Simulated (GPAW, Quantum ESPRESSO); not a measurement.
# Near-edge structure at the F K edge of CaF2 (Fluorite, Fm-3m), part 4 of 4

Do two independent programs agree on the F K edge of CaF2 (Fluorite, Fm-3m)? The same cell and functional are run with XSpectra and with GPAW.

Quantum ESPRESSO 7.5 and GPAW 26.7.0; core-hole supercells, plane-wave PAW PBE.

So far. Step 12 (Ground state of the crystal (GPAW)): The mesh shows a gap of 7.28 eV, so the hole is first treated in a charged cell, without the excited electron. Step 13 (Spectrum without a core hole, F atom 2 (GPAW)): Main maxima below 24 eV (height): 1.3 eV (1.36), 3.6 eV (2.71), 7.6 eV (1.19), 10.3 eV (1.43) and 17.9 eV (1.07). 

**15. Spectrum with FCH, F atom 2 (GPAW)**

Level of this step: X-ray absorption from dipole matrix elements to empty bands, plane-wave PAW PBE (GPAW).

The holes are 5.5 Å apart. The excited electron is left out and a uniform background balances the charge. After the field has converged, empty bands are computed with the density fixed and the dipole matrix elements are summed.

xas.py reads:

```python
import numpy as np
from ase import Atoms
from ase.parallel import parprint, paropen
from gpaw import GPAW, PW, FermiDirac, Mixer, MixerDif, setup_paths
from gpaw.test import gen
setup_paths.insert(0, '.')
gen('F', name='fch1s', xcname='PBE', corehole=(1, 0, 1), write_xml=True)
from gpaw.mpi import world
world.barrier()

atoms = Atoms('Ca4F8',
    cell=[[0, -5.462, 0],
     [-5.462, 0, 0],
     [0, 0, -5.462]],
    scaled_positions=[[0, 0, 0],
     [0.5, 0, 0.5],
     [0, 0.5, 0.5],
     [0.5, 0.5, 0],
     [0.25, 0.25, 0.25],
     [0.75, 0.25, 0.75],
     [0.25, 0.75, 0.75],
     [0.75, 0.75, 0.25],
     [0.75, 0.75, 0.75],
     [0.25, 0.75, 0.25],
     [0.75, 0.25, 0.25],
     [0.25, 0.25, 0.75]],
    pbc=True)
atoms.calc = calc = GPAW(legacy_gpaw=True, mode=PW(500), xc='PBE', setups={4: 'fch1s'},
    kpts={'size': (4, 4, 4), 'gamma': True}, occupations=FermiDirac(0.02),
    charge=0, mixer=Mixer(0.1, 5, 50), maxiter=150,
    convergence={'density': 0.0001}, txt='scf.txt')
energy = atoms.get_potential_energy() + calc.get_reference_energy()
ef = calc.get_fermi_level()
out = dict(energy=energy, fermi=ef, forces=atoms.get_forces().tolist())
parprint(f'all-electron energy {energy:.4f} eV, Fermi level {ef:.4f} eV')
ev = np.array([[calc.get_eigenvalues(k, s) for k in range(len(calc.get_ibz_k_points()))] for s in range(calc.get_number_of_spins())])
out['homo'], out['lumo'], out['counts'] = ev[ev < ef].max(), ev[ev > ef].min(), sorted(set((ev < ef).sum((0, 2)).tolist()))
out['filled'] = (ev[:, 0] < ef).sum(1).tolist()

from ase.units import Ha
from gpaw.xas import dipole_matrix_elements
nb = int(calc.get_number_of_electrons() / 2) + 100
top, nb = nb, nb + 8 + nb // 12
nscf = calc.fixed_density(kpts={'size': (4, 4, 4), 'gamma': True}, nbands=nb,
    convergence={'bands': top, 'eigenstates': 1e-5}, maxiter=60, txt='nscf.txt')
cell = atoms.cell.array
ops = [cell.T @ U.T @ np.linalg.inv(cell.T) for U in nscf.wfs.kd.symmetry.op_scc]
filled = [48]  # bands filled in the ground state, by spin
E = np.arange(-6, 34, 0.1)
fwhm = np.interp(E, [4, 25], [0.9, 3.5])
Y, X, zero, highest = 0, 0, 1e9, 1e9
for spin in range(nscf.get_number_of_spins()):
    wfs = nscf.wfs
    A = dipole_matrix_elements(wfs.setups[4])
    eps = np.zeros((wfs.kd.nibzkpts, nb))
    d = np.zeros((3, A.shape[1], wfs.kd.nibzkpts, nb), complex)
    for kpt in wfs.kpt_u:
        if kpt.s == spin and 4 in kpt.P_ani:
            eps[kpt.k] = kpt.eps_n * Ha
            d[:, :, kpt.k] = (kpt.weight * wfs.nspins / 2) ** 0.5 * np.inner(A, kpt.P_ani[4])
    world.sum(eps)
    world.sum(d)
    T = np.einsum('amkn,bmkn->abkn', d, d.conj()).real
    T = sum(np.einsum('ai,ijkn,bj->abkn', R, T, R) for R in ops) / len(ops)
    empty = np.ones_like(eps, bool) & (np.arange(nb) >= filled[spin])
    zero, highest = min(zero, eps[empty].min()), min(highest, eps[:, top - 1].min())
    lines = [(eps, T, empty)] if spin == 0 else lines + [(eps, T, empty)]
for eps, T, empty in lines:
    f = np.einsum('aakn->akn', T).reshape(3, -1)
    x = eps.ravel() - zero
    w = np.interp(x, E, fwhm) / 2.35482
    g = np.exp(-0.5 * ((E[:, None] - x) / w) ** 2) / (w * (2 * np.pi) ** 0.5)
    Y = Y + (f * empty.ravel()) @ g.T
    X = X + (f * ~empty.ravel()) @ g.T
out.update(E=E.round(2).tolist(), xas=Y.tolist(), xes=X.tolist(), zero=zero, valid=highest - zero, nk=len(eps), nb=nb)
for i in range(0, len(E), 10):
    parprint(f'{E[i]:7.2f}', *(f'{v:10.3e}' for v in Y[:, i]))
import json
with paropen('out.json', 'w') as f:
    json.dump(out, f)
```

Started as:

```bash
OMP_NUM_THREADS=1 mpirun -n 4 gpaw python xas.py
```

Numbers of over 12 decimals in the logs are rounded to 6 here.

Log:

```text
Input parameters:
  convergence: {density: 0.0001}
  kpts: {gamma: True,
         size: (4, 4, 4)}
  maxiter: 150
  mixer: {backend: pulay,
          beta: 0.1,
          method: separate,
          nmaxold: 5,
          weight: 50}
  mode: {ecut: 500.0,
         name: pw}
  occupations: {fixmagmom: False,
                name: fermi-dirac,
                width: 0.02}
  setups: {4: fch1s}
  xc: PBE

Initialize ...

[... PAW data sets ...]

Reference energy: -95048.078399  # eV

Spin-paired calculation

[... convergence settings ...]
Symmetries present (total): 6
  [... symmetry matrices ...]

64 k-points: 4 x 4 x 4 Monkhorst-Pack grid + [1/8,1/8,1/8]
13 k-points in the irreducible part of the Brillouin zone
       k-points in crystal coordinates                weights
   0:     0.00000000    0.00000000    0.00000000          1/64
   1:     0.25000000    0.00000000   -0.25000000          6/64
   2:     0.25000000    0.00000000    0.00000000          6/64
   3:     0.25000000    0.25000000   -0.25000000          6/64
   4:     0.25000000    0.25000000    0.00000000          6/64
   5:     0.25000000    0.25000000    0.25000000          2/64
   6:     0.50000000    0.00000000    0.00000000          3/64
   7:     0.50000000    0.25000000   -0.25000000          6/64
   8:     0.50000000    0.25000000    0.00000000         12/64
   9:     0.50000000    0.25000000    0.25000000          6/64
          ...
  12:     0.50000000    0.50000000    0.50000000          1/64

Wave functions: Plane wave expansion
  Cutoff energy: 500.000 eV
  Number of coefficients (min, max): 4116, 4224
  Pulay-stress correction: 0.000000 eV/Ang^3 (de/decut=0.000000)
  Using FFTW library
  Wavefunction extrapolation:
    Improved wavefunction reuse through dual PAW basis

Occupation numbers: Fermi-Dirac:
  width: 0.0200  # eV

Eigensolver
   Davidson(niter=2)

Densities:
  Coarse grid: 30*30*30 grid
  Fine grid: 60*60*60 grid
  Total Charge: 1.000000

Density mixing:
  Method: separate
  Backend: pulay
  Linear mixing parameter: 0.1
  old densities: 5
  Width of damping distribution: 1.1
  Damping of long wavelength oscillations: 50

[... Hamiltonian set-up ...]
Number of atoms: 12
Number of atomic orbitals: 52
Number of bands in calculation: 52
Number of valence electrons: 96
Bands to converge: occupied

... initialized

Initializing position-dependent things.

Density initialized from atomic densities
Creating initial wave functions:
  52 bands from LCAO basis set

                    Ca
           Ca
         F      F
             Ca
       F      F
                  Ca
         F      F
       F      F

Atomic positions and initial magnetic moments

Positions:
   0 Ca     0.000000    0.000000    0.000000    ( 0.0000,  0.0000,  0.0000)
   1 Ca     0.000000   -2.731000   -2.731000    ( 0.0000,  0.0000,  0.0000)
   2 Ca    -2.731000    0.000000   -2.731000    ( 0.0000,  0.0000,  0.0000)
   3 Ca    -2.731000   -2.731000    0.000000    ( 0.0000,  0.0000,  0.0000)
   4 F     -1.365500   -1.365500   -1.365500    ( 0.0000,  0.0000,  0.0000)
   5 F     -1.365500   -4.096500   -4.096500    ( 0.0000,  0.0000,  0.0000)
   6 F     -4.096500   -1.365500   -4.096500    ( 0.0000,  0.0000,  0.0000)
   7 F     -4.096500   -4.096500   -1.365500    ( 0.0000,  0.0000,  0.0000)
   8 F     -4.096500   -4.096500   -4.096500    ( 0.0000,  0.0000,  0.0000)
   9 F     -4.096500   -1.365500   -1.365500    ( 0.0000,  0.0000,  0.0000)
  10 F     -1.365500   -4.096500   -1.365500    ( 0.0000,  0.0000,  0.0000)
  11 F     -1.365500   -1.365500   -4.096500    ( 0.0000,  0.0000,  0.0000)

Unit cell:
           periodic     x           y           z      points  spacing
  1. axis:    yes    0.000000   -5.462000    0.000000    30     0.1821
  2. axis:    yes   -5.462000    0.000000    0.000000    30     0.1821
  3. axis:    yes    0.000000    0.000000   -5.462000    30     0.1821

  Lengths:   5.462000   5.462000   5.462000
  Angles:   90.000000  90.000000  90.000000

Effective grid spacing dv^(1/3) = 0.1821

iter:   1   -93.591857
iter:   2   -91.203551   -0.92  -1.18
iter:   3   -88.375694   -0.51  -1.27
iter:   4   -88.563362   -0.94  -1.47
iter:   5   -88.531414   -1.16  -1.67
iter:   6   -88.463714   -1.94  -2.06
iter:   7   -88.445105   -2.52  -2.51
iter:   8   -88.419430c  -2.65  -2.44
iter:   9   -88.424949c  -3.48  -3.00
iter:  10   -88.419541c  -3.24  -2.75
iter:  11   -88.419766c  -3.96  -3.42
iter:  12   -88.419647c  -5.06  -3.58
iter:  13   -88.419723c  -4.81  -3.75
iter:  14   -88.419639c  -5.23  -3.73
iter:  15   -88.419675c  -4.87  -4.18c
iter:  16   -88.419633c  -5.57  -3.82
iter:  17   -88.419633c  -6.63  -4.61c
iter:  18   -88.419633c  -7.00  -4.75c
iter:  19   -88.419633c  -7.16  -4.66c
iter:  20   -88.419633c  -8.33c -4.95c

Converged after 20 iterations.

Dipole moment: (0.791039, 0.791039, 0.791039) |e|*Ang

Energy contributions relative to reference atoms: (reference = -95048.078399)

Kinetic:        +75.048496
Potential:      -87.688604
External:        +0.000000
XC:             -75.461635
Entropy (-ST):   -0.000000
Local:           -0.317891
SIC:             +0.000000
--------------------------
Free energy:    -88.419633
Extrapolated:   -88.419633

Showing only first 2 kpts
 Kpt  Band  Eigenvalues  Occupancy
  0    46      1.55250    2.00000
  0    47      1.55250    2.00000
  0    48      8.02524    0.00000
  0    49      9.08925    0.00000

  1    46      1.25780    2.00000
  1    47      1.54116    2.00000
  1    48      8.85258    0.00000
[...]
Fermi level: 3.48388

Gap: 6.473 eV
Transition (v -> c):
  (s=0, k=0, n=47, [0.00, 0.00, 0.00]) -> (s=0, k=0, n=48, [0.00, 0.00, 0.00])
No difference between direct/indirect transitions

Forces in eV/Ang:
  0 Ca    1.39468    1.39468    1.39468
  1 Ca    1.39468   -1.39468   -1.39468
  2 Ca   -1.39468    1.39468   -1.39468
  3 Ca   -1.39468   -1.39468    1.39468
  4 F    -0.00000   -0.00000   -0.00000
  5 F    -0.00000    0.00000    0.00000
  6 F     0.00000   -0.00000    0.00000
  7 F     0.00000    0.00000   -0.00000
  8 F     0.00000    0.00000    0.00000
  9 F     0.00000   -0.00000   -0.00000
 10 F    -0.00000    0.00000   -0.00000
 11 F    -0.00000   -0.00000    0.00000
Scalar-relativistic atomic PBE calculation for F (Fluorine, Z=9)
Core hole in 1s state (1s occupation: 1.0)
300 radial gridpoints.
|------------------------------------------------|
|------------------------------------------------|
[... the atom generator's iteration count ...]

Energy contributions:
-------------------------
Kinetic:      +73.588488
XC:            -7.935782
Potential:   -139.373169
-------------------------
Total:        -73.720463

state      eigenvalue         ekin         rmax
-----------------------------------------------
1s^1.0 :   -27.692732    39.310127        0.112
2s^2.0 :    -1.892673     5.152084        0.708
2p^5.0 :    -1.207400     4.794839        0.607
-----------------------------------------------
(units: Bohr and Hartree)

Generating PAW setup
Kinetic energy of the core from tauc = 39.350845
Cutoffs:
rc(s)=1.200
rc(p)=1.200
rc(d)=1.200
rc(vbar)=1.080
rc(comp)=1.200
rc(nct)=1.200

Kinetic energy of the core states: 39.310127
Charge: 1.0
Core electrons: 1.0
Valence electrons: 7.0
Pseudo-core charge: 0.000097
Shape function alpha=6.944
Pseudo-electron charge 5.400158
state    eigenvalue         norm
--------------------------------
2s(2) :    -1.892673     1.038845
*s    :    -0.892673
2p(5) :    -1.207400     0.664474
*p    :    -0.207400
*d    :     0.000000
--------------------------------

Diagonalizing with gridspacing h=0.050

state   all-electron     PAW
-------------------------------
2s:      -1.892673    -1.894840
2p:      -1.207400    -1.210195
*d:                   -0.059772
*f:                   -0.013415
-------------------------------
all-electron energy -95136.4980 eV, Fermi level 3.4839 eV
[...]
31.00  4.510e-05  4.510e-05  4.510e-05
  32.00  4.245e-05  4.245e-05  4.245e-05
  33.00  3.868e-05  3.868e-05  3.868e-05
```

The F K spectrum, F atom 2, full core hole (charged cell) (energy from the lowest empty level; intensity scaled to a mean of 1 over the first 20 eV):

```csv
E (eV),intensity
-2.0,0.00
-0.5,0.00
1.0,1.22
2.5,1.04
4.0,1.26
5.5,0.46
7.0,1.35
8.5,1.03
10.0,1.21
11.5,0.85
13.0,0.77
14.5,0.78
16.0,0.83
17.5,1.04
19.0,0.89
20.5,0.54
22.0,0.42
23.5,0.50
25.0,0.82
26.5,1.22
28.0,1.48
29.5,1.49
```

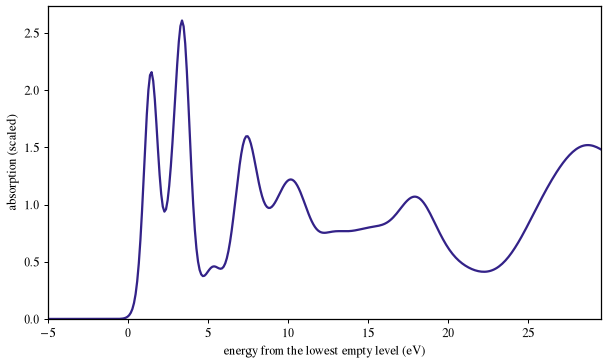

The F K edge, F atom 2, full core hole (charged cell): main maxima at 1.5, 3.4 and 7.5 eV.

Main maxima below 24 eV (height): 1.5 eV (2.16), 3.4 eV (2.61), 7.5 eV (1.60), 10.2 eV (1.22) and 17.9 eV (1.07). 

The hole costs E(hole) − E(ground) = 688.05 eV, and the lowest empty level of the hole cell on the spectrum's mesh lies at 8.02 eV, which puts the zero at 696.07 eV. With the free-atom term of -9.97 eV for this edge, the photon energy is 686.10 eV.

**16. Excitation energy, F atom 2 (GPAW)**

With the excited electron kept in the cell the system stays neutral, and the energy difference is an excitation energy by itself. In a small cell that electron takes up a good share of the lowest empty band, or all of one, which shifts the value from the true onset.

Changed against the first core-hole run: core hole to XCH, with the smearing that suits a partly filled band.

scf.py reads:

```python
import numpy as np
from ase import Atoms
from ase.parallel import parprint, paropen
from gpaw import GPAW, PW, FermiDirac, Mixer, MixerDif, setup_paths
from gpaw.test import gen
setup_paths.insert(0, '.')
gen('F', name='fch1s', xcname='PBE', corehole=(1, 0, 1), write_xml=True)
from gpaw.mpi import world
world.barrier()

atoms = Atoms('Ca4F8',
    cell=[[0, -5.462, 0],
     [-5.462, 0, 0],
     [0, 0, -5.462]],
    scaled_positions=[[0, 0, 0],
     [0.5, 0, 0.5],
     [0, 0.5, 0.5],
     [0.5, 0.5, 0],
     [0.25, 0.25, 0.25],
     [0.75, 0.25, 0.75],
     [0.25, 0.75, 0.75],
     [0.75, 0.75, 0.25],
     [0.75, 0.75, 0.75],
     [0.25, 0.75, 0.25],
     [0.75, 0.25, 0.25],
     [0.25, 0.25, 0.75]],
    pbc=True)
atoms.calc = calc = GPAW(legacy_gpaw=True, mode=PW(500), xc='PBE', setups={4: 'fch1s'},
    kpts={'size': (4, 4, 4), 'gamma': True}, occupations=FermiDirac(0.04),
    charge=-1, mixer=Mixer(0.1, 5, 50), maxiter=150,
    convergence={'density': 0.0001}, txt='scf.txt')
energy = atoms.get_potential_energy() + calc.get_reference_energy()
ef = calc.get_fermi_level()
out = dict(energy=energy, fermi=ef, forces=atoms.get_forces().tolist())
parprint(f'all-electron energy {energy:.4f} eV, Fermi level {ef:.4f} eV')
ev = np.array([[calc.get_eigenvalues(k, s) for k in range(len(calc.get_ibz_k_points()))] for s in range(calc.get_number_of_spins())])
out['homo'], out['lumo'], out['counts'] = ev[ev < ef].max(), ev[ev > ef].min(), sorted(set((ev < ef).sum((0, 2)).tolist()))
out['filled'] = (ev[:, 0] < ef).sum(1).tolist()
import json
with paropen('out.json', 'w') as f:
    json.dump(out, f)
```

Started as:

```bash
OMP_NUM_THREADS=1 mpirun -n 4 gpaw python scf.py
```

Log:

```text
Input parameters:
  charge: -1
  convergence: {density: 0.0001}
  kpts: {gamma: True,
         size: (4, 4, 4)}
  maxiter: 150
  mixer: {backend: pulay,
          beta: 0.1,
          method: separate,
          nmaxold: 5,
          weight: 50}
  mode: {ecut: 500.0,
         name: pw}
  occupations: {fixmagmom: False,
                name: fermi-dirac,
                width: 0.04}
  setups: {4: fch1s}
  xc: PBE

[...]
--------------------------------
2s(2) :    -1.892673     1.038845
*s    :    -0.892673
2p(5) :    -1.207400     0.664474
*p    :    -0.207400
*d    :     0.000000
--------------------------------

Diagonalizing with gridspacing h=0.050

state   all-electron     PAW
-------------------------------
2s:      -1.892673    -1.894840
2p:      -1.207400    -1.210195
*d:                   -0.059772
*f:                   -0.013415
-------------------------------
all-electron energy -95127.8027 eV, Fermi level 8.8677 eV
[key lines of the parts left out:]
Converged after 23 iterations.
Dipole moment: (0.617995, 0.617995, 0.617995) |e|*Ang
Free energy:    -79.735164
Fermi level: 8.86770
```

The total-energy difference is 696.74 eV. With the free-atom term of -9.97 eV for this edge, the photon energy is 686.77 eV.

**17. The two programs side by side**

The line shapes differ (Lorentzian half width 0.4 eV up to 4 eV, rising linearly to 1.75 eV at 25 eV (not a setting of the program: the run's 0.4 eV curve was folded afterwards with a further Lorentzian above 4 eV), against Gaussian full width 0.9 eV up to 4 eV, rising linearly to 3.5 eV at 25 eV), so both get a further Gaussian of 1.5 eV full width before they are compared; the Lorentzian tails remain.

| E (eV) | XSpectra | GPAW |
| --- | --- | --- |
| -2.00 | 0.08 | 0.00 |
| -1.25 | 0.12 | 0.00 |
| -0.50 | 0.22 | 0.05 |
| 0.25 | 0.52 | 0.37 |
| 1.00 | 1.10 | 1.07 |
| 1.75 | 1.45 | 1.46 |
| 2.50 | 1.56 | 1.56 |
| 3.25 | 1.73 | 1.78 |
| 4.00 | 1.45 | 1.34 |
| 4.75 | 0.94 | 0.67 |
| 5.50 | 0.76 | 0.51 |
| 6.25 | 0.88 | 0.74 |
| 7.00 | 1.14 | 1.16 |
| 7.75 | 1.24 | 1.31 |
| 8.50 | 1.14 | 1.16 |
| 9.25 | 1.08 | 1.09 |
| 10.00 | 1.09 | 1.13 |
| 10.75 | 1.02 | 1.07 |
| 11.50 | 0.91 | 0.90 |
| 12.25 | 0.83 | 0.79 |
| 13.00 | 0.80 | 0.77 |
| 13.75 | 0.79 | 0.77 |
| 14.50 | 0.78 | 0.78 |
| 15.25 | 0.79 | 0.81 |
| 16.00 | 0.80 | 0.85 |
| 16.75 | 0.82 | 0.92 |
| 17.50 | 0.85 | 1.00 |
| 18.25 | 0.83 | 1.00 |
| 19.00 | 0.74 | 0.87 |
| 19.75 | 0.65 | 0.70 |
| 20.50 | 0.58 | 0.56 |
| 21.25 | 0.54 | 0.47 |
| 22.00 | 0.52 | 0.43 |
| 22.75 | 0.52 | 0.45 |
| 23.50 | 0.56 | 0.52 |
| 24.25 | 0.63 | 0.65 |
| 25.00 | 0.71 | 0.83 |
| 25.75 | 0.80 | 1.02 |
| 26.50 | 0.87 | 1.20 |
| 27.25 | 0.92 | 1.36 |
| 28.00 | 0.96 | 1.46 |
| 28.75 | 0.96 | 1.50 |
| 29.50 | 0.93 | 1.50 |

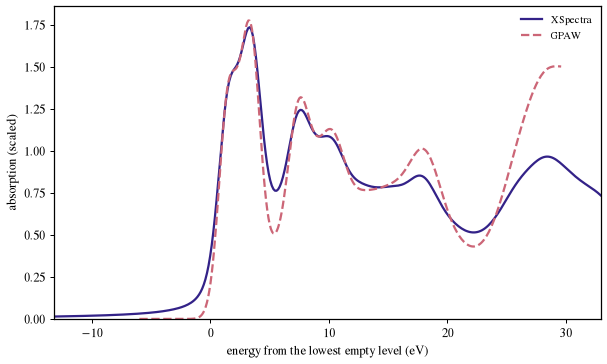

XSpectra and GPAW after a common extra broadening.

|  | XSpectra | GPAW |
| --- | --- | --- |
| k mesh of the spectrum | 4×4×4 | 4×4×4 |
| cutoff (eV) | 776 | 500 |
| highest intensity below 16 eV after the common broadening, eV (height) | 3.3 (1.74) | 3.2 (1.78) |
| zero, corrected photon energy (eV) | 686.0 | 686.1 |
| core time, hole field and spectrum | 6.1 min | – |

**18. With and without the hole**

XSpectra's curves. Both curves are counted from their own zero, so only the shift of weight within the empty states shows.

```
E (eV)  no hole   FCH
  -2.0     0.05  0.06
  -1.0     0.08  0.10
   0.0     0.19  0.23
   1.0     0.95  1.10
   2.0     0.91  1.29
   3.0     1.36  1.72
   4.0     1.86  1.36
   5.0     0.73  0.63
   6.0     0.60  0.61
   7.0     1.03  1.31
   8.0     1.20  1.25
   9.0     0.99  0.96
  10.0     1.44  1.20
  11.0     1.25  1.08
  12.0     0.98  0.76
  13.0     0.64  0.78
  14.0     0.76  0.80
  15.0     0.85  0.79
  16.0     0.82  0.71
  17.0     0.88  0.77
  18.0     1.18  1.33
  19.0     0.77  0.71
  20.0     0.83  0.55
  21.0     0.48  0.46
  22.0     0.31  0.44
  23.0     0.35  0.33
  24.0     0.33  0.49
  25.0     0.46  0.78
  26.0     0.77  1.09
  27.0     0.54  0.90
  28.0     0.95  1.39
  29.0     1.24  1.25
  30.0     0.87  0.93
  31.0     0.72  0.89
  32.0     0.91  0.86
```

With each curve scaled to its own mean, the area from −2 to 6 eV with the hole is 7.1 against 6.5, and the centre of weight from −1 to 20 eV moves by -0.5 eV (first and strongest maxima below 20 eV: 1.3 eV (1.22), 3.7 eV (2.30), 10.3 eV (1.46) and 18.3 eV (1.24) without the hole, 1.4 eV (1.92), 3.4 eV (2.28) and 7.4 eV (1.65) with it); the shape changes all the same, by 22 % r.m.s.

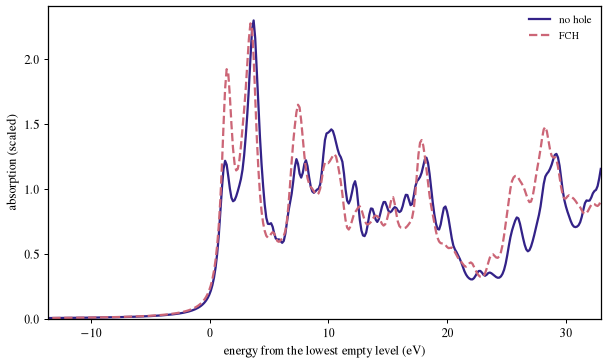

The F K edge with and without the core hole, each from its own zero; the highest intensity below 16 eV lies at 3.4 eV with the hole.

**19. Results**

```yaml
absorber_and_edge: F K, atom 2 of the ground-state input (counted from 1)
surroundings: 4 Ca at 2.37 Å (tetrahedral, site symmetry -43m)
highest_intensity_below_16_ev_xspectra_narrow_line: 3.4 eV above the zero, height 2.28
photon_energy_of_the_zero_with_the_added_terms: 686.0 eV (raw 696.0 eV; uncertain by a few eV)
```

In words: The two programs agree closely: 10 % r.m.s. remains over the first 14 eV after a relative shift of 0.0 eV, and their photon-energy zeros differ by 0.1 eV. What differs may come from the PAW partial waves, meshes, cutoffs and line shapes. In XSpectra the F K edge of atom 2, with 4 Ca at 2.37 Å (tetrahedral, site symmetry -43m), has its highest intensity of the first 16 eV at 3.4 eV above the zero, near 689 eV in photon energy (uncertain by a few eV), 2.3 times the mean level of the first 20 eV (Lorentzian half width 0.4 eV). In XSpectra: With each curve scaled to its own mean, the area from −2 to 6 eV with the hole is 7.1 against 6.5, and the centre of weight from −1 to 20 eV moves by -0.5 eV (first and strongest maxima below 20 eV: 1.3 eV (1.22), 3.7 eV (2.30), 10.3 eV (1.46) and 18.3 eV (1.24) without the hole, 1.4 eV (1.92), 3.4 eV (2.28) and 7.4 eV (1.65) with it); the shape changes all the same, by 22 % r.m.s. In GPAW: With each curve scaled to its own mean, the area from −2 to 6 eV with the hole is 6.6 against 6.3, and the centre of weight from −1 to 20 eV moves by -0.4 eV (first and strongest maxima below 20 eV: 1.3 eV (1.36), 3.6 eV (2.71) and 10.3 eV (1.43) without the hole, 1.5 eV (2.16), 3.4 eV (2.61) and 7.5 eV (1.60) with it); the shape changes all the same, by 24 % r.m.s. In XSpectra the neutral-cell energy lies +0.7 eV from the charged-cell zero, a gap made of the charged-cell error and of where the added electron settles. In GPAW the neutral-cell energy lies +0.7 eV from the charged-cell zero, a gap made of the charged-cell error and of where the added electron settles. The holes are only 5.5 Å apart, so the shape is probably not converged with cell size; no larger cell was run here. Lifetime broadening is put in by hand, and intensities beyond about 20 eV depend on it and on the partial waves; weight that the partial waves miss at high energy is lost. The structure is a published determination, not relaxed.

[Banner, clock and machine lines of the logs are left out without a mark of their own.]

[Logs are printed without paths, hosts, clocks, repeated set-up lines and the standing remarks that a program may print on its own settings, such as how far it seeks lower states.]

[Hosts, paths, dates, database ids (printed as entryN), source tags and the programs' standing remarks are cut or masked in the printed files.]

[Lists of maxima count a maximum above −3 eV only where it reaches 4 % of the highest in the window and stands out from its surroundings by 2 % of it (1.5 % where it reaches 55 %); shoulders and weaker maxima are passed over, and of the rest the first, up to two pre-edge ones and the few strongest are named.]
